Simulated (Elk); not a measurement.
**NiI2: which magnetic order is lowest**

Aim: find out whether NiI2 carries moments, and which collinear order costs least.

Method: PBE with U = 6.00 eV on Ni d; all-electron APW+lo, Dirac cores, scalar-relativistic bands, in Elk 11.2.3 (patched build).

The database entry behind the starting cell differs from later determinations by our own check (an axis about 0.9 % short against later determinations), so it need not match the best structure at ambient conditions.

## Step 1: The structure

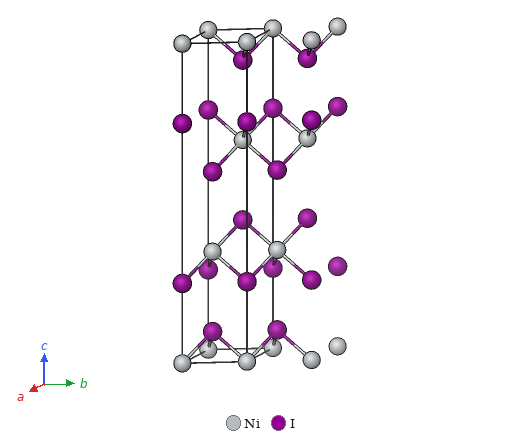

The cell as given, slightly off an axis (nickel light grey, iodine purple). 1×2×1 cells are drawn. This picture shows the conventional cell, with its axes. Bonds to atoms that aren't drawn are left out. Some periodic images of atoms are drawn too.

## Step 2: Order 1, typed as ferro +

The parallel start comes first: it fits the smallest cell, keeps the most symmetry and shows whether parallel moments form. A Hubbard U of customary size acts on the open shell; it was not fitted to this crystal.

The last three numbers of an atom's line are a seed field in its sphere. It points against the wanted moment and shrinks by the factor reducebf each loop.

Input file elk.in:

```
tasks
  0

xctype
  20

rgkmax
  7.0

nempty
  8

swidth
  0.001837

reducebf
  0.6

epsengy
  1e-05

maxscl
  100

lmaxi
  3

lmaxo
  10

lmaxapw
  10

spinpol
  .true.

sppath
  './'

avec
  3.67740703852 2.12315194353 12.36762757703
  -3.67740703852 2.12315194353 12.36762757703
  0.00000000000 -4.24630388725 12.36762757703

atoms
  2
  'Ni.in'
  1
  0.0000000000 0.0000000000 0.0000000000   0.000000 0.000000 -0.200000
  'I.in'
  2
  0.2500000000 0.2500000000 0.2500000000   0.000000 0.000000 0.000000
  0.7500000000 0.7500000000 0.7500000000   0.000000 0.000000 0.000000

ngridk
  8 8 8

dft+u
  1 1
  1 2 0.220496 0.000000
```

Run with:

```console
> OMP_NUM_THREADS=16 elk
```

Numbers of over 12 decimals in the logs are rounded to 6 here.

The program printed:

```text
Warning(init1): few empty states an atom for a second variation :    8.000000000
 they are its basis, with spin, DFT+U, afieldc (12 by default), in Hartree-Fock and RDMFT; 30 and more for pressures
Warning(gndstate): core states of species 1 leak from the muffin-tin :   0.2662461697E-03
Warning(gndstate): core states of species 2 leak from the muffin-tin :   0.2004457445E-03

--- INFO.OUT ---
┌─────────────────────────┐
│ Elk code version 11.2.3 │
└─────────────────────────┘

All units are atomic (Hartree, Bohr, etc.)

┌─────────────────────────────────────────────────┐
│ Ground-state run starting from atomic densities │
└─────────────────────────────────────────────────┘

Lattice vectors :
   3.677407039       2.123151944       12.36762758
  -3.677407039       2.123151944       12.36762758
   0.000000000      -4.246303887       12.36762758

Reciprocal lattice vectors :
  0.8542956003      0.4932277948      0.1693449362
 -0.8542956003      0.4932277948      0.1693449362
 -0.8876641796E-18 -0.9864555896      0.1693449361

Unit cell volume      :    579.3759024
Brillouin zone volume :   0.4281334664

Muffin-tin inner radius fraction :   0.1000000000E-01

Nuclei treated as point charges

Species : 1 (Ni)
 parameters loaded from : Ni.in
 name : nickel
 nuclear charge    :   -28.00000000
 electronic charge :    28.00000000
 atomic mass :    106991.5231
 muffin-tin radius :    2.400000000
 number of radial points in muffin-tin :    993
 inner part over the whole radius :   0.9944305101E-02
 number on inner part of muffin-tin    :    701
 approximate nuclear radius :   0.7325707712E-04
 number of mesh points to nuclear radius :    335
 atomic positions (lattice), magnetic fields (Cartesian) :
  1 :   0.00000000  0.00000000  0.00000000    0.00000000  0.00000000 -0.20000000

Species : 2 (I)
 parameters loaded from : I.in
 name : iodine
 nuclear charge    :   -53.00000000
 electronic charge :    53.00000000
 atomic mass :    231332.6972
 muffin-tin radius :    2.600000000
 number of radial points in muffin-tin :   1193
 inner part over the whole radius :   0.9964907323E-02
 number on inner part of muffin-tin    :    851
 approximate nuclear radius :   0.9002358621E-04
 number of mesh points to nuclear radius :    431
 atomic positions (lattice), magnetic fields (Cartesian) :
  1 :   0.25000000  0.25000000  0.25000000    0.00000000  0.00000000  0.00000000
  2 :  -0.25000000 -0.25000000 -0.25000000    0.00000000  0.00000000  0.00000000

Total number of atoms per unit cell :    3
Total muffin-tin volume :    205.1501891
 ratio of muffin-tin to unit cell volume :   0.3540882322

Spin treatment :
 spin-polarised
 global magnetic field (Cartesian) :    0.000000000       0.000000000       0.000000000
 collinear magnetisation in z-direction

Number of Bravais lattice symmetries :   12
Number of crystal symmetries         :   12
Crystal has inversion symmetry
Real symmetric eigensolver will be used

k-point grid :      8     8     8
k-point offset :    0.000000000       0.000000000       0.000000000
k-point set is reduced with full crystal symmetry group
Total number of k-points :       65

Muffin-tin radius times maximum |G+k| :    7.000000000
 using average radius
Maximum |G+k| for APW functions       :    2.763157895
Maximum (1/2)|G+k|²                   :    3.817520776
Maximum |G| for potential and density :    12.00000000
Constant for pseudocharge density :    8
 order of it for each species :   15  15
 order of it for pair densities of each species (exact exchange by exxq0 0: 19) :    8  10
Radial integration step length :    1

G-vector grid sizes :     50    50    50
Number of G-vectors :    16775

Maximum angular momentum used for
 APW functions            :   10
 outer part of muffin-tin :   10
 inner part of muffin-tin :    3

Total nuclear charge    :   -134.0000000
Total core charge       :    84.00000000
Total valence charge    :    50.00000000
Total excess charge     :    0.000000000
Total electronic charge :    134.0000000

Effective Wigner radius, rₛ :    1.010622602

Number of empty states         :     24
Total number of valence states :    100
Total number of core states    :     84

Third-order local-orbitals added for an l without core states : T
Total number of local-orbitals :     52

Exchange-correlation functional :     20     0     0
 Perdew-Burke-Ernzerhof, Phys. Rev. Lett. 77, 3865 (1996)
 gradient requirement :    1
 generalised gradient approximation (GGA)

DFT+U calculation
 fully localised limit (FLL)
 see Phys. Rev. B 52, R5467 (1995)
 species : 1 (Ni), l = 2, U =   0.22049600, J =   0.00000000

Smearing type :    3
 Fermi-Dirac
Smearing width :   0.1837000000E-02
Effective electronic temperature (K) :    580.0787206

Mixing type :    3
 Broyden mixing, J. Phys. A: Math. Gen. 17, L317 (1984)

Kohn-Sham potential initialised from atomic data

┌──────────────────────────────┐
│ Self-consistent loop started │
└──────────────────────────────┘

┌─────────────────┐
│ Loop number : 1 │
└─────────────────┘

Energies :
 Fermi                       :     0.19602112730799E-01
 sum of occupied eigenvalues :     -9569.4608928094
 electron kinetic            :      16641.280563909
 core electron kinetic       :      16098.598872083
 Coulomb                     :     -31973.237256166
 Coulomb potential           :     -25625.311213429
 nuclear-nuclear             :     -1496.3058210878
 electron-nuclear            :     -35356.133259727
 Hartree                     :      4879.2018246482
 Madelung                    :     -19160.581649452
 xc potential                :     -585.38971561346
 xc effective B-field        :    -0.12977586531139E-01
 external B-field            :      0.000000
 exchange                    :     -420.53199003762
 correlation                 :     -7.082057
 DFT+U                       :     0.911270
 electron entropic           :    -0.94317006885689E-03
 total energy                :     -15758.660411674
 (external B-field energy excluded from total)

Density of states at Fermi energy :    85.00360347
 (states/Hartree/unit cell)

Estimated indirect band gap :   0.2543743477E-03
 from k-point 47 to k-point 57
Estimated direct band gap   :   0.1369008953E-02
 at k-point 46

Charges :
 core                        :    84.00000000
 valence                     :    50.00000000
 interstitial                :    5.154163235
 muffin-tins (core leakage)
  species : 1 (Ni)
   atom 1                    :    27.81439687     (  0.2569412078E-03)
  species : 2 (I)
   atom 1                    :    50.51571995     (  0.2023069916E-03)
   atom 2                    :    50.51571995     (  0.2023069916E-03)
 total in muffin-tins        :    128.8458368
 total calculated charge     :    133.9993357
 total charge                :    134.0000000
 error                       :   0.6642761854E-03

Moments :
 interstitial                :   0.1191419256
 muffin-tins
  species : 1 (Ni)
   atom 1                    :   0.6310889266
  species : 2 (I)
   atom 1                    :   0.1727190804
   atom 2                    :   0.1727190804
 total in muffin-tins        :   0.9765270874
 total moment                :    1.095669013

┌─────────────────┐
│ Loop number : 2 │
└─────────────────┘

Energies :
 Fermi                       :     0.11607944764764E-01
 sum of occupied eigenvalues :     -9570.0458720309
 electron kinetic            :      16643.168542404
 core electron kinetic       :      16098.529536572
 Coulomb                     :     -31975.441814912
 Coulomb potential           :     -25621.635006052
 nuclear-nuclear             :     -1496.3058210878
 electron-nuclear            :     -35364.269251943
 Hartree                     :      4885.1332581195
 Madelung                    :     -19164.624311886
 xc potential                :     -591.55502024571
 xc effective B-field        :    -0.55538074861186E-02
 external B-field            :      0.000000
 exchange                    :     -420.87199009068
 correlation                 :     -7.086303
 DFT+U                       :     0.975083
 electron entropic           :    -0.94282934196792E-03
 total energy                :     -15759.257425255
 (external B-field energy excluded from total)

Density of states at Fermi energy :    83.26908352
 (states/Hartree/unit cell)

Estimated indirect band gap :   0.1704464519E-03
 from k-point 50 to k-point 53
Estimated direct band gap   :   0.4272276509E-02
 at k-point 23

Charges :
 core                        :    84.00000000
 valence                     :    50.00000000
 interstitial                :    5.025832739
 muffin-tins (core leakage)
  species : 1 (Ni)
   atom 1                    :    28.14268062     (  0.2585898350E-03)
  species : 2 (I)
   atom 1                    :    50.41574332     (  0.2021394313E-03)
   atom 2                    :    50.41574332     (  0.2021394313E-03)
 total in muffin-tins        :    128.9741673
 total calculated charge     :    133.9993345
 total charge                :    134.0000000
 error                       :   0.6655472709E-03

Moments :
 interstitial                :   0.1243284823
 muffin-tins
  species : 1 (Ni)
   atom 1                    :   0.3660671543
  species : 2 (I)
   atom 1                    :   0.1713861775
   atom 2                    :   0.1713861775
 total in muffin-tins        :   0.7088395092
 total moment                :   0.8331679915

RMS change in Kohn-Sham potential (target) :    2.486747472     (  0.1000000000E-05)
Absolute change in total energy (target)   :   0.5970135810     (  0.1000000000E-04)

[... loops 3 to 36 left out ...]

┌──────────────────┐
│ Loop number : 37 │
└──────────────────┘

Energies :
 Fermi                       :     0.178482
 sum of occupied eigenvalues :     -9551.9954343392
 electron kinetic            :      16635.452289734
 core electron kinetic       :      16097.848039782
 Coulomb                     :     -31968.202360823
 Coulomb potential           :     -25630.473504979
 nuclear-nuclear             :     -1496.3058210878
 electron-nuclear            :     -35340.520062130
 Hartree                     :      4868.6235223943
 Madelung                    :     -19152.965608334
 xc potential                :     -556.88482531633
 xc effective B-field        :    -0.89393502349726E-01
 external B-field            :      0.000000
 exchange                    :     -419.89320776377
 correlation                 :     -7.064860
 DFT+U                       :     0.830013
 electron entropic           :    -0.32737247911353E-08
 total energy                :     -15758.878126204
 (external B-field energy excluded from total)

Density of states at Fermi energy :   0.6198861716E-04
 (states/Hartree/unit cell)

Estimated indirect band gap :   0.4955704476E-01
 from k-point 52 to k-point 17
Estimated direct band gap   :   0.6227934706E-01
 at k-point 34

Charges :
 core                        :    84.00000000
 valence                     :    50.00000000
 interstitial                :    5.243575201
 muffin-tins (core leakage)
  species : 1 (Ni)
   atom 1                    :    26.82931657     (  0.2662461469E-03)
  species : 2 (I)
   atom 1                    :    50.96355412     (  0.2004457450E-03)
   atom 2                    :    50.96355412     (  0.2004457450E-03)
 total in muffin-tins        :    128.7564248
 total calculated charge     :    133.9993296
 total charge                :    134.0000000
 error                       :   0.6703801551E-03

Moments :
 interstitial                :  -0.1208903296
 muffin-tins
  species : 1 (Ni)
   atom 1                    :   -1.588088251
  species : 2 (I)
   atom 1                    :  -0.1455110657
   atom 2                    :  -0.1455110657
 total in muffin-tins        :   -1.879110382
 total moment                :   -2.000000712

RMS change in Kohn-Sham potential (target) :   0.6179841288E-06 (  0.1000000000E-05)
Absolute change in total energy (target)   :   0.5205693014E-06 (  0.1000000000E-04)

Convergence targets achieved

┌──────────────────┐
│ Loop number : 38 │
└──────────────────┘

Energies :
 Fermi                       :     0.178482
 sum of occupied eigenvalues :     -9551.9954329071
 electron kinetic            :      16635.452284500
 core electron kinetic       :      16097.848040011
 Coulomb                     :     -31968.202357386
 Coulomb potential           :     -25630.473509634
 nuclear-nuclear             :     -1496.3058210878
 electron-nuclear            :     -35340.520050595
 Hartree                     :      4868.6235142972
 Madelung                    :     -19152.965602569
 xc potential                :     -556.88481408048
 xc effective B-field        :    -0.89393528140017E-01
 external B-field            :      0.000000
 exchange                    :     -419.89320730143
 correlation                 :     -7.064860
 DFT+U                       :     0.830013
 electron entropic           :    -0.32736739211707E-08
 total energy                :     -15758.878127572
 (external B-field energy excluded from total)

Density of states at Fermi energy :   0.6198758276E-04
 (states/Hartree/unit cell)

Estimated indirect band gap :   0.4955710826E-01
 from k-point 52 to k-point 17
Estimated direct band gap   :   0.6227941113E-01
 at k-point 34

Charges :
 core                        :    84.00000000
 valence                     :    50.00000000
 interstitial                :    5.243575332
 muffin-tins (core leakage)
  species : 1 (Ni)
   atom 1                    :    26.82931599     (  0.2662461697E-03)
  species : 2 (I)
   atom 1                    :    50.96355434     (  0.2004457445E-03)
   atom 2                    :    50.96355434     (  0.2004457445E-03)
 total in muffin-tins        :    128.7564247
 total calculated charge     :    133.9993296
 total charge                :    134.0000000
 error                       :   0.6703802819E-03

Moments :
 interstitial                :  -0.1208902959
 muffin-tins
  species : 1 (Ni)
   atom 1                    :   -1.588088515
  species : 2 (I)
   atom 1                    :  -0.1455109502
   atom 2                    :  -0.1455109502
 total in muffin-tins        :   -1.879110416
 total moment                :   -2.000000712

┌──────────────────────────────┐
│ Self-consistent loop stopped │
└──────────────────────────────┘

Warning : core states of species 1 leak from the muffin-tin :   0.2662461697E-03

Warning : core states of species 2 leak from the muffin-tin :   0.2004457445E-03

Wrote STATE.OUT
```

The job ended after 6.8 min (16 threads of Arm Neoverse V2, shared host; peak memory 2.1 GiB; 69 min of CPU time).

Spin moment in the muffin-tin sphere by atom:

| atom | spin moment in the muffin-tin sphere (μB) |
| --- | --- |
| Ni1 | -1.59 |
| I2 | -0.15 |
| I3 | -0.15 |

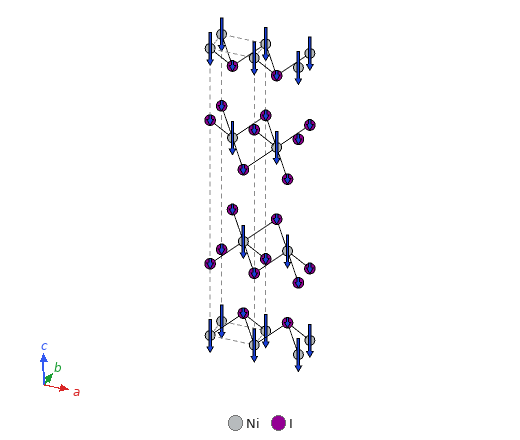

Spin moment in the muffin-tin sphere as arrows, the longest 1.59 μB. Up and down stand for the sign. Arrows give size and sign along the axis of quantisation, drawn up and down the page. Each arrow also spans its atom, so small moments look longer than they are. Bonds to atoms that aren't drawn are left out. 2×1×1 conventional cells are drawn. Some periodic images of atoms are drawn too.

Numbers from this step:

```
density of states at the Fermi level : 2.28e-6 states/eV/cell
moment between the spheres           : -0.1209 μB
magnetization                        : -2.000 μB
final state                          : ferromagnetic
```

The seeded moments ended reversed as a whole, which leaves the pattern as it was.

After 38 cycles the largest moment stands at 1.59 μB.

(Continued in part 2 of 2.)

[Logs and program files are shortened in this print: banners, set-up blocks, solver, clock and traceback lines can be left out without a mark of their own.]

[Logs are printed without paths, hosts, clocks, repeated set-up lines and the standing remarks that a program may print on its own settings, such as how far it seeks lower states.]

[Hosts, paths, dates, database ids (printed as entryN), source tags and the programs' standing remarks are cut or masked in the printed files.]

[Where a cell is said to come from a database of computed structures, the database is the Materials Project.]
